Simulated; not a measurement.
# HfO₂: Seebeck coefficient against doping

HfO₂ in the orthorhombic space group Pnma, a = 5.527 Å, b = 3.294 Å and c = 6.454 Å. Bands from the unnamed code (r²SCAN, 8 × 12 × 6 k-points) were interpolated to a fine mesh. The curves assume rigid bands and one relaxation time τ for all carriers. The cell was relaxed with PBEsol.

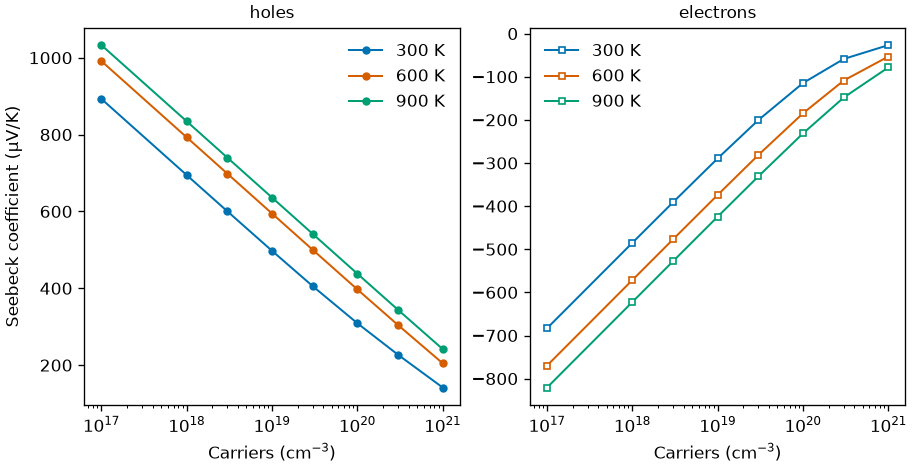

With 10²⁰ carriers per cm³ at 300 K, holes give 309 µV/K and electrons −115 µV/K. The larger value goes with the band edge that holds more states: the density-of-states masses at 300 K are 2.4 m_e for holes and 0.94 m_e for electrons, all valleys counted. Between 10¹⁸ and 10¹⁹ cm⁻³ |S| of electrons falls by 196 µV/K, close to (k_B/e) ln 10 = 198 µV/K, the step per tenfold doping when carriers are few enough for Boltzmann statistics. From 10²⁰ to 10²¹ cm⁻³ |S| of electrons falls by only 88 µV/K; at the heavier doping the Fermi level lies 0.39 eV inside the band. At every doping shown |S| is larger at 900 K than at 300 K. The bands have no spin–orbit coupling, which in a crystal with Hf shifts and splits the band edges somewhat. This is not the usual form of HfO₂, which has the space group P2₁/c.

Unless a measurement is named, the values are calculated.

Wall times in the study that this comes from, which may hold more runs than are used here (unnamed code, r2SCAN, HfO2, 12 atoms, k-mesh 4×6×4, cutoff 600 eV), all on 8 threads of Arm Neoverse V1, shared host:

| run | dense mesh | wall time |
| --- | --- | --- |
| SCF | – | 15 s |
| SCF, dense-mesh levels and bands, from a saved state | 8×12×6 | 38 s |
| SCF and states at listed k-points, from a saved state | – | 24 s |

Each time is that of one step. Some steps read the files of earlier runs, which need not all be listed here.
